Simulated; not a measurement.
# C10H11FOTi: one molecule under many settings

Aim: run C10H11FOTi under a spread of inputs, and see what each costs and gives.

Method: the settings change from run to run; program: unnamed code, Gaussian basis.

## Step 1: The molecule

The geometry comes from an earlier relaxation with PBE0-D4 in a triple-zeta def2 set; it is a stationary point, not always the lowest conformer.

SMILES `[OH][Ti]12345678([F])([C@H]9[C@@H]1[C@@H]2[C@@H]3[C@H]94)[C@H]1[C@@H]5[C@@H]6[C@@H]7[C@H]18`, 24 atoms, charge 0, spin multiplicity 1.

Atoms are counted from 1 here; the program's logs count them from 0.

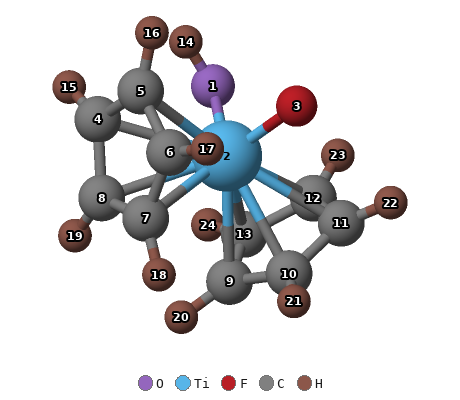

The structure; oxygen purple, titanium blue, fluorine red, carbon grey, hydrogen brown; atoms are numbered from 1 in the order of the file.

## Step 2: BLYP/def2-SVPD

Options: a grid of angular degree 23, D4 dispersion, the search for lower states set to light.

Input file in.yaml:

```yaml
crystal:
  periodic: [false, false, false]
  atoms:
    - {symbol: O, position_ang: [-1.131012, 0.069626, -1.903347]}
    - {symbol: Ti, position_ang: [-0.321166, 0.353131, -0.245952]}
    - {symbol: F, position_ang: [-1.030923, 1.991924, 0.154712]}
    - {symbol: C, position_ang: [-1.731941, -1.546641, 0.271788]}
    - {symbol: C, position_ang: [-2.264796, -0.437875, 0.951902]}
    - {symbol: C, position_ang: [-1.320759, -0.027034, 1.917200]}
    - {symbol: C, position_ang: [-0.202404, -0.863768, 1.817713]}
    - {symbol: C, position_ang: [-0.448557, -1.801787, 0.782540]}
    - {symbol: C, position_ang: [1.968388, -0.334048, -0.233167]}
    - {symbol: C, position_ang: [1.898342, 0.932116, 0.396870]}
    - {symbol: C, position_ang: [1.526549, 1.876612, -0.578242]}
    - {symbol: C, position_ang: [1.325450, 1.200858, -1.788508]}
    - {symbol: C, position_ang: [1.600381, -0.169504, -1.577075]}
    - {symbol: H, position_ang: [-2.067527, -0.135206, -1.871145]}
    - {symbol: H, position_ang: [-2.194469, -2.082807, -0.542842]}
    - {symbol: H, position_ang: [-3.206420, 0.048966, 0.747873]}
    - {symbol: H, position_ang: [-1.414121, 0.834823, 2.559218]}
    - {symbol: H, position_ang: [0.694202, -0.799361, 2.414309]}
    - {symbol: H, position_ang: [0.216401, -2.585869, 0.455755]}
    - {symbol: H, position_ang: [2.248164, -1.261728, 0.240429]}
    - {symbol: H, position_ang: [2.100123, 1.140703, 1.436675]}
    - {symbol: H, position_ang: [1.320956, 2.919414, -0.396363]}
    - {symbol: H, position_ang: [0.944275, 1.631327, -2.700510]}
    - {symbol: H, position_ang: [1.490843, -0.953863, -2.309805]}
basis:
  gaussian: {orbitals: def2-SVPD, final_grid: {core_spheres: 8, valence_spheres: 7, degree: 23}}
hamiltonian: {xc: {name: BLYP}, dispersion: d4}
scf: {lower_state_search: light}
output: {forces: true}
```

Started as:

```
$ dft run in.yaml --threads 11 --pin off --events-out ev --progress --plain --max-ram 110592MiB --backend cuda --devices 0, --max-vram 75GiB
```

Log:

```text
Functional definition: BLYP
  name "BLYP"
  cite "Becke, Phys. Rev. A 38, 3098 (1988) doi:10.1103/PhysRevA.38.3098"
  cite "Lee, Yang & Parr, Phys. Rev. B 37, 785 (1988) doi:10.1103/PhysRevB.37.785"
  parameter beta = 0.0042
  parameter a = 0.04918
  parameter b = 0.132
  parameter c = 0.2533
  parameter d = 0.349
  exchange = b88_x(beta = beta)
  correlation = lyp_c(a = a, b = b, c = c, d = d)
3140 factors; their error is unknown
mean field evaluation 1: about -38378.2124 eV, gradient 1.2e2 eV
mean field evaluation 2: about -37809.9198 eV, gradient 5.0e2 eV
mean field evaluation 4: about -38303.8318 eV, gradient 2.7e2 eV
mean field evaluation 8: about -38414.2485 eV, gradient 4.3e-1 eV
mean field -38414.24891320 eV, -1411.6976094468 hartree, gradient 1.2e-5 eV, S^2 0.000000; 0 other end points of the search recorded, 0 dependent functions left out
the calculation of the forces begins
reference -38414.24945479 eV, -1411.6976293501 hartree; 55, 55 occupied and 313, 313 virtual orbitals, 3140 factors
Total energy: -38416.00360175 eV, -1411.7620930620 hartree
Atom 0 at    -1.131012     0.069626    -1.903347 Å, force     0.329058     0.050981    -0.493701 eV/Å
Atom 1 at    -0.321166     0.353131    -0.245952 Å, force     0.159780    -0.178426     0.143466 eV/Å
Atom 2 at    -1.030923     1.991924     0.154712 Å, force    -0.261544     0.596499     0.139156 eV/Å
Atom 3 at    -1.731941    -1.546641     0.271788 Å, force    -0.317936    -0.381966    -0.342999 eV/Å
Atom 4 at    -2.264796    -0.437875     0.951902 Å, force    -0.549031     0.172094     0.013530 eV/Å
Atom 5 at    -1.320759    -0.027034     1.917200 Å, force    -0.152421     0.342134     0.468144 eV/Å
Atom 6 at    -0.202404    -0.863768     1.817713 Å, force     0.443794    -0.069691     0.381184 eV/Å
Atom 7 at    -0.448557    -1.801787     0.782540 Å, force     0.334061    -0.467263    -0.077325 eV/Å
Atom 8 at     1.968388    -0.334048    -0.233167 Å, force     0.263297    -0.466817     0.236005 eV/Å
Atom 9 at     1.898342     0.932116     0.396870 Å, force     0.237740     0.114293     0.520979 eV/Å
Atom 10 at     1.526549     1.876612    -0.578242 Å, force     0.109041     0.581427     0.072193 eV/Å
Atom 11 at     1.325450     1.200858    -1.788508 Å, force     0.004425     0.213268    -0.550276 eV/Å
Atom 12 at     1.600381    -0.169504    -1.577075 Å, force     0.098886    -0.369948    -0.449990 eV/Å
Atom 13 at    -2.067527    -0.135206    -1.871145 Å, force    -0.647310    -0.157650    -0.054453 eV/Å
Atom 14 at    -2.194469    -2.082807    -0.542842 Å, force    -0.214163    -0.266008    -0.346506 eV/Å
Atom 15 at    -3.206420     0.048966     0.747873 Å, force    -0.432356     0.208385    -0.084187 eV/Å
Atom 16 at    -1.414121     0.834823     2.559218 Å, force    -0.044511     0.377889     0.302927 eV/Å
Atom 17 at     0.694202    -0.799361     2.414309 Å, force     0.387616     0.019789     0.273807 eV/Å
Atom 18 at     0.216401    -2.585869     0.455755 Å, force     0.290512    -0.346973    -0.148069 eV/Å
Atom 19 at     2.248164    -1.261728     0.240429 Å, force     0.134032    -0.399438     0.205136 eV/Å
Atom 20 at     2.100123     1.140703     1.436675 Å, force     0.084459     0.098322     0.458006 eV/Å
Atom 21 at     1.320956     2.919414    -0.396363 Å, force    -0.069454     0.476686     0.080729 eV/Å
Atom 22 at     0.944275     1.631327    -2.700510 Å, force    -0.153809     0.204900    -0.416122 eV/Å
Atom 23 at     1.490843    -0.953863    -2.309805 Å, force    -0.034169    -0.352487    -0.331634 eV/Å
Dipole moment:     0.123000    -0.440242     0.218695 e Å
```

Run time: 2.5 s. Hardware: 1 × H100 with 11 threads of AMD EPYC 7R13, shared host.

Largest force 0.668 eV/Å, dipole 2.43 D.

## Step 3: SPW92/6-31G*

Set apart from the defaults: unrestricted orbitals.

in.yaml, as its differences from that of step 2:

```diff
@@ -28,5 +28,4 @@
 basis:
-  gaussian: {orbitals: def2-SVPD, final_grid: {core_spheres: 8, valence_spheres: 7, degree: 23}}
-hamiltonian: {xc: {name: BLYP}, dispersion: d4}
-scf: {lower_state_search: light}
-output: {forces: true}
+  gaussian: {orbitals: "6-31G*"}
+magnetization: {spin_polarized: true, initial_magnetization: 0}
+hamiltonian: {xc: {name: SPW92}}
```

Started as:

```
$ dft run in.yaml --threads 11 --pin off --events-out ev --progress --plain --max-ram 110592MiB --backend cpu
```

Log:

```text
Functional definition: SPW92
  name "SPW92"
  cite "Dirac, Proc. Camb. Phil. Soc. 26, 376 (1930) doi:10.1017/S0305004100016108"
  cite "Slater, Phys. Rev. 81, 385 (1951) doi:10.1103/PhysRev.81.385"
  cite "Perdew & Wang, Phys. Rev. B 45, 13244 (1992) doi:10.1103/PhysRevB.45.13244"
  exchange = slater_x
  correlation = pw_c
2783 factors; their error is unknown
mean field evaluation 1: about -38217.7606 eV, gradient 8.0e1 eV
mean field evaluation 2: about -37689.2932 eV, gradient 3.6e2 eV
mean field evaluation 4: about -38174.1363 eV, gradient 1.6e2 eV
mean field evaluation 8: about -38228.5576 eV, gradient 7.3e1 eV
mean field evaluation 16: about -38246.9760 eV, gradient 3.6e-5 eV
mean field -38246.97603749 eV, -1405.5504446461 hartree, gradient 3.6e-5 eV, S^2 0.000000; 0 other end points of the search recorded, 0 dependent functions left out
reference -38246.97613232 eV, -1405.5504481313 hartree; 55, 55 occupied and 183, 183 virtual orbitals, 2783 factors
Total energy: -38246.97613232 eV, -1405.5504481313 hartree
```

Wall time 2.3 s (11 threads of AMD EPYC 7R13, shared host).

⟨S²⟩ 0.000.

## Step 4: r2SCAN50/pcseg-2

Set apart from the defaults: atoms shaken by 0.08 Å, a grid of angular degree 11, a point charge of -1.00 e beside it.

Input file in.yaml:

```yaml
crystal:
  periodic: [false, false, false]
  atoms:
    - {symbol: O, position_ang: [-1.160320, 0.060256, -1.842619]}
    - {symbol: Ti, position_ang: [-0.515300, 0.297773, -0.173004]}
    - {symbol: F, position_ang: [-1.066103, 1.943940, 0.261036]}
    - {symbol: C, position_ang: [-1.642687, -1.578589, 0.335226]}
    - {symbol: C, position_ang: [-2.130627, -0.458889, 1.050576]}
    - {symbol: C, position_ang: [-1.417418, 0.144953, 2.101401]}
    - {symbol: C, position_ang: [-0.207036, -0.769120, 1.767577]}
    - {symbol: C, position_ang: [-0.421991, -1.836674, 0.815036]}
    - {symbol: C, position_ang: [2.077297, -0.286432, -0.167124]}
    - {symbol: C, position_ang: [1.875803, 0.911768, 0.382970]}
    - {symbol: C, position_ang: [1.495132, 1.769634, -0.558550]}
    - {symbol: C, position_ang: [1.479064, 1.213980, -1.606428]}
    - {symbol: C, position_ang: [1.700457, -0.149096, -1.660950]}
    - {symbol: H, position_ang: [-2.075488, -0.131401, -2.052208]}
    - {symbol: H, position_ang: [-2.266315, -2.117004, -0.507754]}
    - {symbol: H, position_ang: [-3.084016, 0.117545, 0.705441]}
    - {symbol: H, position_ang: [-1.554492, 0.771089, 2.507238]}
    - {symbol: H, position_ang: [0.712633, -0.729714, 2.467122]}
    - {symbol: H, position_ang: [0.135361, -2.560833, 0.705455]}
    - {symbol: H, position_ang: [2.300184, -1.230105, 0.142827]}
    - {symbol: H, position_ang: [2.125634, 1.097520, 1.463393]}
    - {symbol: H, position_ang: [1.214223, 3.021699, -0.443319]}
    - {symbol: H, position_ang: [0.977017, 1.678379, -2.597065]}
    - {symbol: H, position_ang: [1.553156, -1.027797, -2.253842]}
basis:
  gaussian: {orbitals: pcseg-2, final_grid: {core_spheres: 5, valence_spheres: 4, degree: 11}, point_charges: [{charge: -1.00, position_ang: [6.684, -0.569, -0.210]}]}
hamiltonian: {xc: {name: r2SCAN50}}
```

Started as:

```
$ dft run in.yaml --threads 11 --pin off --events-out ev --progress --plain --max-ram 110592MiB --backend cuda --devices 0, --max-vram 75GiB
```

Log:

```text
Functional definition: r2SCAN50
  name "r2SCAN50"
  cite "Bursch, Neugebauer, Ehlert & Grimme, J. Chem. Phys. 156, 134105 (2022) doi:10.1063/5.0086040"
  cite "Furness, Kaplan, Ning, Perdew & Sun, J. Phys. Chem. Lett. 11, 8208 (2020) doi:10.1021/acs.jpclett.0c02405"
  cite "Furness, Kaplan, Ning, Perdew & Sun, J. Phys. Chem. Lett. 11, 9248 (2020) doi:10.1021/acs.jpclett.0c03077"
  parent r2scan
  parameter a = 0.5
  parameter k0 = 0.174
  parameter k1 = 0.065
  parameter a1 = 4.9479
  exchange = (1 - a)*r2scan_x(k0 = k0, k1 = k1, a1 = a1) + a*exact_x
  correlation = r2scan_c
3352 factors; their error is unknown
mean field evaluation 1: about -38389.1793 eV, gradient 1.1e2 eV
mean field evaluation 2: about -38218.3230 eV, gradient 3.6e2 eV
mean field evaluation 4: about -38410.7598 eV, gradient 3.3e1 eV
mean field evaluation 8: about -38412.9249 eV, gradient 2.1e-1 eV
mean field evaluation 16: about -38413.1667 eV, gradient 4.7e-3 eV
mean field -38413.16672736 eV, -1411.6578398510 hartree, gradient 5.6e-5 eV, S^2 0.000000; 0 other end points of the search recorded, 0 dependent functions left out
reference -38413.16673666 eV, -1411.6578401927 hartree; 55, 55 occupied and 515, 515 virtual orbitals, 3352 factors
Total energy: -38413.16673666 eV, -1411.6578401927 hartree
```

Wall time 2.3 s (1 × H100 with 11 threads of AMD EPYC 7R13, shared host).

## Step 5: RPA/cc-pVTZ

Options: coordinates scaled by 1.12, relativity set to none, correlated electrons set to all.

Input file in.yaml:

```yaml
crystal:
  periodic: [false, false, false]
  atoms:
    - {symbol: O, position_ang: [-1.266734, 0.077981, -2.131749]}
    - {symbol: Ti, position_ang: [-0.359706, 0.395507, -0.275466]}
    - {symbol: F, position_ang: [-1.154634, 2.230954, 0.173278]}
    - {symbol: C, position_ang: [-1.939774, -1.732238, 0.304403]}
    - {symbol: C, position_ang: [-2.536571, -0.490420, 1.066130]}
    - {symbol: C, position_ang: [-1.479250, -0.030278, 2.147264]}
    - {symbol: C, position_ang: [-0.226692, -0.967420, 2.035839]}
    - {symbol: C, position_ang: [-0.502383, -2.018002, 0.876445]}
    - {symbol: C, position_ang: [2.204594, -0.374134, -0.261147]}
    - {symbol: C, position_ang: [2.126144, 1.043970, 0.444495]}
    - {symbol: C, position_ang: [1.709735, 2.101805, -0.647631]}
    - {symbol: C, position_ang: [1.484504, 1.344960, -2.003129]}
    - {symbol: C, position_ang: [1.792427, -0.189844, -1.766324]}
    - {symbol: H, position_ang: [-2.315631, -0.151430, -2.095682]}
    - {symbol: H, position_ang: [-2.457805, -2.332744, -0.607983]}
    - {symbol: H, position_ang: [-3.591191, 0.054842, 0.837617]}
    - {symbol: H, position_ang: [-1.583816, 0.935002, 2.866324]}
    - {symbol: H, position_ang: [0.777506, -0.895284, 2.704026]}
    - {symbol: H, position_ang: [0.242369, -2.896173, 0.510446]}
    - {symbol: H, position_ang: [2.517944, -1.413135, 0.269280]}
    - {symbol: H, position_ang: [2.352137, 1.277588, 1.609076]}
    - {symbol: H, position_ang: [1.479471, 3.269744, -0.443926]}
    - {symbol: H, position_ang: [1.057588, 1.827086, -3.024571]}
    - {symbol: H, position_ang: [1.669744, -1.068327, -2.586982]}
basis:
  gaussian: {orbitals: cc-pVTZ}
hamiltonian: {xc: {name: HF}, pseudopotentials: {relativity: none}}
correlation: {method: rpa, electrons: all}
```

The command is unchanged.

Log:

```text
Functional definition: HF
  name "HF"
  cite "Fock, Z. Phys. 61, 126 (1930) doi:10.1007/BF01340294"
  parent pbe
  exchange = exact_x
  correlation = 0
3583 factors; integrals over basis functions are off by at most 9.3e-4 eV
mean field evaluation 1: about -38290.0859 eV, gradient 7.5e1 eV
mean field evaluation 2: about -38290.5616 eV, gradient 7.5e1 eV
mean field evaluation 4: about -38303.8632 eV, gradient 2.4e1 eV
mean field evaluation 8: about -38305.0927 eV, gradient 1.0e0 eV
mean field evaluation 16: about -38305.1002 eV, gradient 3.0e-6 eV
mean field evaluation 32: about -38298.2219 eV, gradient 1.0e1 eV
mean field -38305.10017099 eV, -1407.6864671544 hartree, gradient 2.3e-6 eV, S^2 0.000000; 0 other end points of the search recorded, 0 dependent functions left out; unrestricted orbitals would lower it
unrestricted determinant -38306.34864669 eV, -1407.7323477901 hartree, S^2 1.8004
reference -38305.10017099 eV, -1407.6864671544 hartree; 55, 55 occupied and 527, 527 virtual orbitals, 3583 factors
Total energy: -38393.15097693 eV, -1410.9222745897 hartree
```

It took 8 s on 1 × H100 with 11 threads of AMD EPYC 7R13, shared host; peak host memory 4 GiB.

## Step 6: revPBE0/ANO-RCC-VTZP

This run has D3(BJ) dispersion, the search for lower states set to off.

Input file in.yaml:

```yaml
crystal:
  periodic: [false, false, false]
  atoms:
    - {symbol: O, position_ang: [-1.131012, 0.069626, -1.903347]}
    - {symbol: Ti, position_ang: [-0.321166, 0.353131, -0.245952]}
    - {symbol: F, position_ang: [-1.030923, 1.991924, 0.154712]}
    - {symbol: C, position_ang: [-1.731941, -1.546641, 0.271788]}
    - {symbol: C, position_ang: [-2.264796, -0.437875, 0.951902]}
    - {symbol: C, position_ang: [-1.320759, -0.027034, 1.917200]}
    - {symbol: C, position_ang: [-0.202404, -0.863768, 1.817713]}
    - {symbol: C, position_ang: [-0.448557, -1.801787, 0.782540]}
    - {symbol: C, position_ang: [1.968388, -0.334048, -0.233167]}
    - {symbol: C, position_ang: [1.898342, 0.932116, 0.396870]}
    - {symbol: C, position_ang: [1.526549, 1.876612, -0.578242]}
    - {symbol: C, position_ang: [1.325450, 1.200858, -1.788508]}
    - {symbol: C, position_ang: [1.600381, -0.169504, -1.577075]}
    - {symbol: H, position_ang: [-2.067527, -0.135206, -1.871145]}
    - {symbol: H, position_ang: [-2.194469, -2.082807, -0.542842]}
    - {symbol: H, position_ang: [-3.206420, 0.048966, 0.747873]}
    - {symbol: H, position_ang: [-1.414121, 0.834823, 2.559218]}
    - {symbol: H, position_ang: [0.694202, -0.799361, 2.414309]}
    - {symbol: H, position_ang: [0.216401, -2.585869, 0.455755]}
    - {symbol: H, position_ang: [2.248164, -1.261728, 0.240429]}
    - {symbol: H, position_ang: [2.100123, 1.140703, 1.436675]}
    - {symbol: H, position_ang: [1.320956, 2.919414, -0.396363]}
    - {symbol: H, position_ang: [0.944275, 1.631327, -2.700510]}
    - {symbol: H, position_ang: [1.490843, -0.953863, -2.309805]}
basis:
  gaussian: {orbitals: ANO-RCC-VTZP}
hamiltonian: {xc: {name: revPBE0}, dispersion: d3bj}
scf: {lower_state_search: off}
output: {forces: true}
```

Same command.

Log:

```text
Functional definition: revPBE0
  name "revPBE0"
  cite "Zhang & Yang, Phys. Rev. Lett. 80, 890 (1998) doi:10.1103/PhysRevLett.80.890"
  cite "Adamo & Barone, J. Chem. Phys. 110, 6158 (1999) doi:10.1063/1.478522"
  cite "Perdew, Burke & Ernzerhof, Phys. Rev. Lett. 77, 3865 (1996) doi:10.1103/PhysRevLett.77.3865"
  parameter a = 0.25
  parameter kappa = 1.245
  parameter beta = 0.06672455060314922
  exchange = (1 - a)*pbe_x(kappa = kappa, mu = beta*pi^2/3) + a*exact_x
  correlation = pbe_c(beta = beta)
these checks for a lower state are left out or cut short: stability, starts, cluster_reference, orbital_swaps, neighbouring_geometries, increment
3881 factors; their error is unknown
mean field evaluation 1: about -38531.6704 eV, gradient 1.1e2 eV
mean field evaluation 2: about -38184.9357 eV, gradient 5.1e2 eV
mean field evaluation 4: about -38548.2919 eV, gradient 6.7e1 eV
mean field evaluation 8: about -38555.8517 eV, gradient 7.6e-1 eV
mean field evaluation 16: about -38555.8680 eV, gradient 5.3e-3 eV
mean field -38555.86801676 eV, -1416.9020155100 hartree, gradient 4.1e-6 eV, S^2 0.000000; 0 other end points of the search recorded, 0 dependent functions left out
the calculation of the forces begins
reference -38555.86810279 eV, -1416.9020186714 hartree; 55, 55 occupied and 518, 518 virtual orbitals, 3881 factors
Total energy: -38557.68158893 eV, -1416.9686630580 hartree
Relativity: scalar
Atom 0 at    -1.131012     0.069626    -1.903347 Å, force    -0.180939    -0.030812    -0.082020 eV/Å
Atom 1 at    -0.321166     0.353131    -0.245952 Å, force     0.027352    -0.012719     0.030212 eV/Å
Atom 2 at    -1.030923     1.991924     0.154712 Å, force    -0.037709     0.071486     0.004923 eV/Å
Atom 3 at    -1.731941    -1.546641     0.271788 Å, force    -0.079218    -0.105610    -0.105188 eV/Å
Atom 4 at    -2.264796    -0.437875     0.951902 Å, force    -0.163519     0.055256    -0.007546 eV/Å
Atom 5 at    -1.320759    -0.027034     1.917200 Å, force    -0.025782     0.108050     0.120747 eV/Å
Atom 6 at    -0.202404    -0.863768     1.817713 Å, force     0.140728     0.000309     0.101865 eV/Å
Atom 7 at    -0.448557    -1.801787     0.782540 Å, force     0.097565    -0.129144    -0.040207 eV/Å
Atom 8 at     1.968388    -0.334048    -0.233167 Å, force     0.060961    -0.144590     0.073503 eV/Å
Atom 9 at     1.898342     0.932116     0.396870 Å, force     0.049221     0.031296     0.161232 eV/Å
Atom 10 at     1.526549     1.876612    -0.578242 Å, force     0.006962     0.167648     0.016620 eV/Å
Atom 11 at     1.325450     1.200858    -1.788508 Å, force    -0.025173     0.078414    -0.148866 eV/Å
Atom 12 at     1.600381    -0.169504    -1.577075 Å, force     0.011624    -0.123404    -0.111678 eV/Å
Atom 13 at    -2.067527    -0.135206    -1.871145 Å, force     0.120026     0.022413     0.002443 eV/Å
Atom 14 at    -2.194469    -2.082807    -0.542842 Å, force     0.025489     0.031732     0.040376 eV/Å
Atom 15 at    -3.206420     0.048966     0.747873 Å, force     0.051120    -0.021570     0.002340 eV/Å
Atom 16 at    -1.414121     0.834823     2.559218 Å, force     0.006593    -0.044669    -0.034094 eV/Å
Atom 17 at     0.694202    -0.799361     2.414309 Å, force    -0.044184     0.000729    -0.041715 eV/Å
Atom 18 at     0.216401    -2.585869     0.455755 Å, force    -0.031552     0.047118     0.012710 eV/Å
Atom 19 at     2.248164    -1.261728     0.240429 Å, force    -0.023429     0.053292    -0.022097 eV/Å
Atom 20 at     2.100123     1.140703     1.436675 Å, force    -0.019022    -0.015142    -0.051629 eV/Å
Atom 21 at     1.320956     2.919414    -0.396363 Å, force     0.012710    -0.055825    -0.010691 eV/Å
Atom 22 at     0.944275     1.631327    -2.700510 Å, force     0.017672    -0.023199     0.048974 eV/Å
Atom 23 at     1.490843    -0.953863    -2.309805 Å, force     0.002506     0.038942     0.039786 eV/Å
Dipole moment:     0.147096    -0.464054     0.240902 e Å
Checks for a lower state left out: stability, starts, cluster_reference, orbital_swaps, neighbouring_geometries, increment
```

Run time: 9.5 s. Hardware: 1 × H100 with 11 threads of AMD EPYC 7R13, shared host; peak host memory 2.7 GiB.

Largest force 0.201 eV/Å, dipole 2.61 D.

[end of part 1 of 2]
